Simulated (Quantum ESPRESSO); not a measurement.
**Magnetic state of PrO2 from several starts**

Does PrO2 prefer parallel or opposed moments, or none?

Calculated with Quantum ESPRESSO 7.5; PBE with U = 6 eV on Pr f (atomic projectors); plane waves with SSSP 1.3 efficiency PBE potentials, no spin-orbit coupling.

The database entry behind the starting cell differs from later determinations by our own check (0.1 to 0.3 % short, probably kX units), so it need not match the best structure at ambient conditions.

## Step 1: The structure

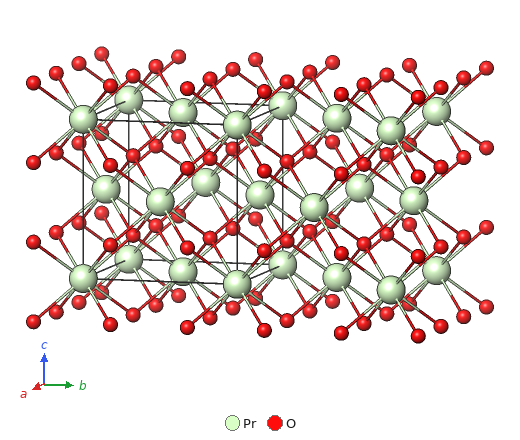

The cell as given, slightly off an axis (praseodymium light green, oxygen red). 1×2×1 cells are drawn. This picture shows the conventional cell, with its axes. Some periodic images of atoms are drawn too.

The cell comes from the Crystallography Open Database.

## Step 2: Run 1, typed as ferro +

The signs are those of the starting moments on the seeded atoms, the atoms that are given a moment.

Input file pw.in:

```
&CONTROL
  calculation = 'scf'
  prefix = 'pwscf'
  outdir = './tmp'
  pseudo_dir = './pseudo'
  disk_io = 'nowf'
/
&SYSTEM
  ibrav = 0
  celldm(1) = 8
  nat = 3
  ntyp = 2
  ecutwfc = 55
  ecutrho = 440
  nbnd = 21
  occupations = 'smearing'
  smearing = 'fd'
  degauss = 0.00734986
  nspin = 2
  starting_magnetization(1) = 0.1538
  starting_magnetization(2) = 0
/
&ELECTRONS
  conv_thr = 6d-09
  electron_maxstep = 150
  mixing_beta = 0.3
/
ATOMIC_SPECIES
Pr    140.9077 Pr.paw.z_13.atompaw.wentzcovitch.v1.2.upf
O      15.9990 O.pbe-n-kjpaw_psl.0.1.UPF
CELL_PARAMETERS alat
   0.0000000000000    0.6355385172882    0.6355385172882
   0.6355385172882    0.0000000000000    0.6355385172882
   0.6355385172882    0.6355385172882    0.0000000000000
ATOMIC_POSITIONS crystal
Pr      0.0000000000    0.0000000000    0.0000000000
O       0.2500000000    0.2500000000    0.2500000000
O       0.7500000000    0.7500000000    0.7500000000
K_POINTS automatic
8 8 8 0 0 0
HUBBARD {atomic}
U Pr-4f 6.0000
```

Command:

```console
OMP_NUM_THREADS=1 mpirun -n 2 pw.x -nk 2 -in pw.in > pw.out
```

Output:

```text
Program PWSCF v.7.5 starts

     file Pr.paw.z_13.atompaw.wentzcovitch.v1.2.upf: wavefunction(s)  6S 0P 5D 0D 0F renormalized
     file O.pbe-n-kjpaw_psl.0.1.UPF: wavefunction(s)  2P renormalized
     Message from routine setup:
     using ibrav=0 with symmetry is DISCOURAGED, use correct ibrav instead

     K-points division:     npool     =       2
     Subspace diagonalization in iterative solution of the eigenvalue problem:

     G-vector sticks info
     --------------------
     sticks:   dense  smooth     PW     G-vecs:    dense   smooth      PW
     Sum        1561     769    241                40857    14361    2445

     Using Slab Decomposition

     bravais-lattice index     =            0
     lattice parameter (alat)  =       8.0000  a.u.
     unit-cell volume          =     262.8607 (a.u.)^3
     number of atoms/cell      =            3
     number of atomic types    =            2
     number of electrons       =        25.00
     number of Kohn-Sham states=           21
     kinetic-energy cutoff     =      55.0000  Ry
     charge density cutoff     =     440.0000  Ry
     scf convergence threshold =      6.0E-09
     mixing beta               =       0.3000
     number of iterations used =            8  plain     mixing
     Exchange-correlation= SLA  PW   PBX  PBC
                           (   1   4   3   4   0   0   0)
     Hubbard projectors: atomic
     Hubbard parameters of DFT+U (Dudarev formulation) in eV:
     U(Pr-4f) =  6.0000

     Internal variables: lda_plus_u =T, lda_plus_u_kind = 0

     Internal variables: orbital_resolved =F, hub_pot_fix =F, apply_U = F

     celldm(1)=   8.000000  celldm(2)=   0.000000  celldm(3)=   0.000000
     celldm(4)=   0.000000  celldm(5)=   0.000000  celldm(6)=   0.000000

     crystal axes: (cart. coord. in units of alat)
               a(1) = (   0.000000   0.635539   0.635539 )
               a(2) = (   0.635539   0.000000   0.635539 )
               a(3) = (   0.635539   0.635539   0.000000 )

     reciprocal axes: (cart. coord. in units 2 pi/alat)
               b(1) = ( -0.786734  0.786734  0.786734 )
               b(2) = (  0.786734 -0.786734  0.786734 )
               b(3) = (  0.786734  0.786734 -0.786734 )

     PseudoPot. # 1 for Pr read from file:
     Pr.paw.z_13.atompaw.wentzcovitch.v1.2.upf
     Pseudo is Projector augmented-wave + core cor, Zval = 13.0
     Generated using ATOMPAW code
     Shape of augmentation charge: BESSEL
     Using radial grid of 1103 points,  8 beta functions with:
                l(1) =   0
                l(2) =   0
                l(3) =   1
                l(4) =   1
                l(5) =   2
                l(6) =   2
                l(7) =   3
                l(8) =   3
     Q(r) pseudized with 0 coefficients

     PseudoPot. # 2 for O  read from file:
     O.pbe-n-kjpaw_psl.0.1.UPF
     Pseudo is Projector augmented-wave + core cor, Zval =  6.0
     Generated using "atomic" code by A. Dal Corso  v.5.0.99 svn rev. 10869
     Shape of augmentation charge: BESSEL
     Using radial grid of 1095 points,  4 beta functions with:
                l(1) =   0
                l(2) =   0
                l(3) =   1
                l(4) =   1
     Q(r) pseudized with 0 coefficients

     atomic species   valence    mass     pseudopotential
     Pr               13.00   140.90770     Pr( 1.00)
     O                 6.00    15.99900     O ( 1.00)

     Starting magnetic structure
     atomic species   magnetization
     Pr              0.154
     O               0.000

     48 Sym. Ops., with inversion, found

   Cartesian axes

     site n.     atom                  positions (alat units)
         1        Pr     tau(   1) = (   0.0000000   0.0000000   0.0000000  )
         2        O      tau(   2) = (   0.3177693   0.3177693   0.3177693  )
         3        O      tau(   3) = (   0.9533078   0.9533078   0.9533078  )

     number of k points=    29  Fermi-Dirac smearing, width (Ry)=  0.0073
                       cart. coord. in units 2pi/alat
        k(    1) = (   0.0000000   0.0000000   0.0000000), wk =   0.0019531
        k(    2) = (   0.0983418   0.0983418  -0.0983418), wk =   0.0156250
        k(    3) = (   0.1966836   0.1966836  -0.1966836), wk =   0.0156250
        k(    4) = (   0.2950254   0.2950254  -0.2950254), wk =   0.0156250
        k(    5) = (  -0.3933672  -0.3933672   0.3933672), wk =   0.0078125
        [... 24 further k-points ...]

     Dense  grid:    40857 G-vectors     FFT dimensions: (  50,  50,  50)

     Smooth grid:    14361 G-vectors     FFT dimensions: (  36,  36,  36)

     Generating pointlists ...
     new r_m :   0.2270 (alat units)  1.8163 (a.u.) for type    1
     new r_m :   0.2270 (alat units)  1.8163 (a.u.) for type    2

     Initial potential from superposition of free atoms

     starting charge      24.9926, renormalised to      25.0000

     STARTING HUBBARD OCCUPATIONS:

     =================== HUBBARD OCCUPATIONS ===================
     ------------------------ ATOM    1 ------------------------
     Tr[ns(  1)] (up, down, total) =   2.00000  0.00000  2.00000
     Atomic magnetic moment for atom   1 =   2.00000
     [... lines left out ...]
     Number of occupied Hubbard levels =    2.0000

     Atomic wfc used for Hubbard projectors are NOT orthogonalized

     Starting wfcs are   40 randomized atomic wfcs
     Checking if some PAW data can be deallocated...

     Self-consistent Calculation

     iteration #  1     ecut=    55.00 Ry     beta= 0.30
     Davidson diagonalization with overlap
     ethr =  1.00E-02,  avg # of iterations =  1.9

     =================== HUBBARD OCCUPATIONS ===================
     ------------------------ ATOM    1 ------------------------
     Tr[ns(  1)] (up, down, total) =   0.99561  0.11264  1.10825
     Atomic magnetic moment for atom   1 =   0.88297
     [... lines left out ...]
     Number of occupied Hubbard levels =    1.1083

     total energy              =    -591.21478232 Ry
     estimated scf accuracy    <       1.99564470 Ry

     total magnetization       =     1.00 Bohr mag/cell
     absolute magnetization    =     1.10 Bohr mag/cell

     iteration #  2     ecut=    55.00 Ry     beta= 0.30
     Davidson diagonalization with overlap
     ethr =  7.98E-03,  avg # of iterations =  2.0

     total energy              =    -591.30430625 Ry
     estimated scf accuracy    <       2.11019148 Ry

     total magnetization       =     2.10 Bohr mag/cell
     absolute magnetization    =     2.80 Bohr mag/cell

     iteration #  3     ecut=    55.00 Ry     beta= 0.30
     Davidson diagonalization with overlap
     ethr =  7.98E-03,  avg # of iterations =  1.0

     total energy              =    -591.72849469 Ry
     estimated scf accuracy    <       0.33601954 Ry

     total magnetization       =     1.00 Bohr mag/cell
     absolute magnetization    =     1.23 Bohr mag/cell

     [... further iterations left out ...]

     iteration # 23     ecut=    55.00 Ry     beta= 0.30
     Davidson diagonalization with overlap
     ethr =  4.31E-08,  avg # of iterations =  2.0

     total energy              =    -591.78782633 Ry
     estimated scf accuracy    <       0.00000162 Ry

     total magnetization       =     1.00 Bohr mag/cell
     absolute magnetization    =     2.30 Bohr mag/cell

     iteration # 24     ecut=    55.00 Ry     beta= 0.30
     Davidson diagonalization with overlap
     ethr =  6.47E-09,  avg # of iterations =  1.0

     total energy              =    -591.78782636 Ry
     estimated scf accuracy    <       0.00000031 Ry

     total magnetization       =     1.00 Bohr mag/cell
     absolute magnetization    =     2.30 Bohr mag/cell

     iteration # 25     ecut=    55.00 Ry     beta= 0.30
     Davidson diagonalization with overlap
     ethr =  1.23E-09,  avg # of iterations =  2.0

     total energy              =    -591.78782641 Ry
     estimated scf accuracy    <       0.00000002 Ry

     total magnetization       =     1.00 Bohr mag/cell
     absolute magnetization    =     2.30 Bohr mag/cell

     iteration # 26     ecut=    55.00 Ry     beta= 0.30
     Davidson diagonalization with overlap
     ethr =  8.69E-11,  avg # of iterations =  3.2

     Magnetic moment per site  (integrated on atomic sphere of radius R)
     atom   1 (R=0.227)  charge=  8.2348  magn=  1.5351
     atom   2 (R=0.227)  charge=  6.1845  magn= -0.3153
     atom   3 (R=0.227)  charge=  6.1845  magn= -0.3153

     End of self-consistent calculation

     =================== HUBBARD OCCUPATIONS ===================
     ------------------------ ATOM    1 ------------------------
     Tr[ns(  1)] (up, down, total) =   1.92157  0.20981  2.13139
     Atomic magnetic moment for atom   1 =   1.71176
     [... lines left out ...]
     Number of occupied Hubbard levels =    2.1314

     [... lines left out ...]
     the Fermi energy is    11.7265 ev

!    total energy              =    -591.78782642 Ry
     total all-electron energy =      -809.481611 Ry
     estimated scf accuracy    <          1.4E-09 Ry
     smearing contrib. (-TS)   =      -0.00691060 Ry
     internal energy E=F+TS    =    -591.78091583 Ry

     The total energy is F=E-TS. E is the sum of the following terms:
     one-electron contribution =     -14.14519406 Ry
     hartree contribution      =      28.70676821 Ry
     xc contribution           =     -27.13820669 Ry
     ewald contribution        =    -140.98442809 Ry
     Hubbard energy            =       0.24443376 Ry
     one-center paw contrib.   =    -438.46428895 Ry

     total magnetization       =     1.00 Bohr mag/cell
     absolute magnetization    =     2.30 Bohr mag/cell

     convergence has been achieved in  26 iterations

=------------------------------------------------------------------------------=
   JOB DONE.
=------------------------------------------------------------------------------=
```

Run time: 47 s. Hardware: 2 MPI ranks of AMD EPYC 9R45, shared host; peak memory 0.57 GiB.

Spin moment in the atom's sphere by atom:

| atom | spin moment in the atom's sphere (μB) |
| --- | --- |
| Pr1 | 1.54 |
| O2 | -0.32 |
| O3 | -0.32 |

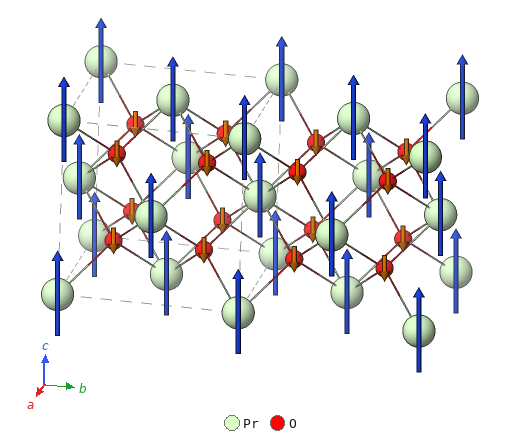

Spin moment in the atom's sphere as arrows, the longest 1.54 μB. Up and down stand for the sign. Arrows give size and sign along the axis of quantisation, drawn up and down the page. Each arrow also spans its atom, so small moments look longer than they are. The two directions have two colours. 1×2×1 conventional cells are drawn. Some periodic images of atoms are drawn too.

Read from the output:

```
smearing term TS       : 0.09402 eV
magnetization          : 1 μB
absolute magnetization : 2.296 μB
final state            : ferromagnetic
```

## Step 3: Start 2: antiferro q=(0,0,1/2) +−

The cell is doubled to 6 atoms to hold this order. The wavevector q is in fractions of the reciprocal vectors of the crystal's primitive cell, as the cells of these inputs are built from it; moments change sign between cells as cos(2π q·R).

Input file pw.in:

```
&CONTROL
  calculation = 'scf'
  prefix = 'pwscf'
  outdir = './tmp'
  pseudo_dir = './pseudo'
  disk_io = 'nowf'
/
&SYSTEM
  ibrav = 0
  celldm(1) = 8
  nat = 6
  ntyp = 3
  ecutwfc = 55
  ecutrho = 440
  nbnd = 35
  occupations = 'smearing'
  smearing = 'fd'
  degauss = 0.00734986
  nspin = 2
  starting_magnetization(1) = 0.1538
  starting_magnetization(2) = -0.1538
  starting_magnetization(3) = 0
/
&ELECTRONS
  conv_thr = 1.2d-08
  electron_maxstep = 150
  mixing_beta = 0.3
/
ATOMIC_SPECIES
Pr1   140.9077 Pr.paw.z_13.atompaw.wentzcovitch.v1.2.upf
Pr2   140.9077 Pr.paw.z_13.atompaw.wentzcovitch.v1.2.upf
O      15.9990 O.pbe-n-kjpaw_psl.0.1.UPF
CELL_PARAMETERS alat
   0.0000000000000    0.6355385172882    0.6355385172882
   0.6355385172882    0.0000000000000    0.6355385172882
   1.2710770345764    1.2710770345764    0.0000000000000
ATOMIC_POSITIONS crystal
Pr1     0.0000000000    0.0000000000    0.0000000000
Pr2     0.0000000000    0.0000000000    0.5000000000
O       0.2500000000    0.2500000000    0.1250000000
O       0.2500000000    0.2500000000    0.6250000000
O       0.7500000000    0.7500000000    0.3750000000
O       0.7500000000    0.7500000000    0.8750000000
K_POINTS automatic
8 8 4 0 0 0
HUBBARD {atomic}
U Pr1-4f 6.0000
U Pr2-4f 6.0000
```

Output:

```text
     [... lines left out ...]
Program PWSCF v.7.5 starts
     [... lines left out ...]
     number of atoms/cell      =            6
     [... lines left out ...]
     number of electrons       =        50.00
     number of Kohn-Sham states=           35
     kinetic-energy cutoff     =      55.0000  Ry
     charge density cutoff     =     440.0000  Ry
     scf convergence threshold =      1.2E-08
     [... lines left out ...]
     12 Sym. Ops., with inversion, found
     [... lines left out ...]
     number of k points=    35  Fermi-Dirac smearing, width (Ry)=  0.0073
     [... lines left out ...]
     iteration #150     ecut=    55.00 Ry     beta= 0.30
     [... lines left out ...]
     estimated scf accuracy    <       0.00823672 Ry
     total magnetization       =     0.88 Bohr mag/cell
     absolute magnetization    =     3.82 Bohr mag/cell
     [... lines left out ...]
     convergence NOT achieved after 150 iterations: stopping
[key lines of the parts left out:]
total energy              =   -1183.58490387 Ry
```

It took 15 min on 2 MPI ranks; peak memory 1.2 GiB.

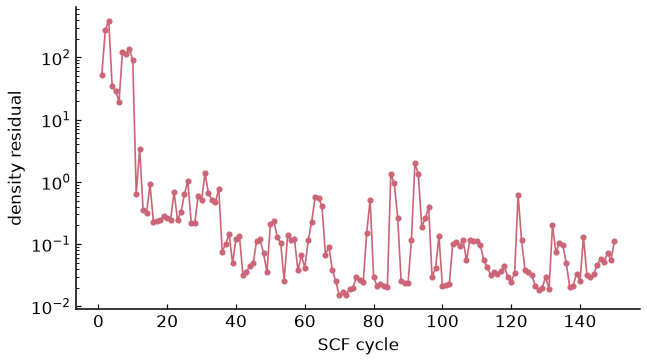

Residual by cycle in this run.

No converged result was reached; the numbers in the log don't describe the system.

After 150 cycles the residual stands at 0.11, against 0.026 at cycle 76 and a least value of 0.015. The cap of 150 cycles in the input ended the loop.

[end of part 1 of 2]

[Logs and program files are shortened in this print: banners, set-up blocks, solver, clock and traceback lines can be left out without a mark of their own.]

[Logs are printed without paths, hosts, clocks, repeated set-up lines and the standing remarks that a program may print on its own settings, such as how far it seeks lower states.]

[Hosts, paths, dates, database ids (printed as entryN), source tags and the programs' standing remarks are cut or masked in the printed files.]

[Where a cell is said to come from a database of computed structures, the database is the Materials Project.]
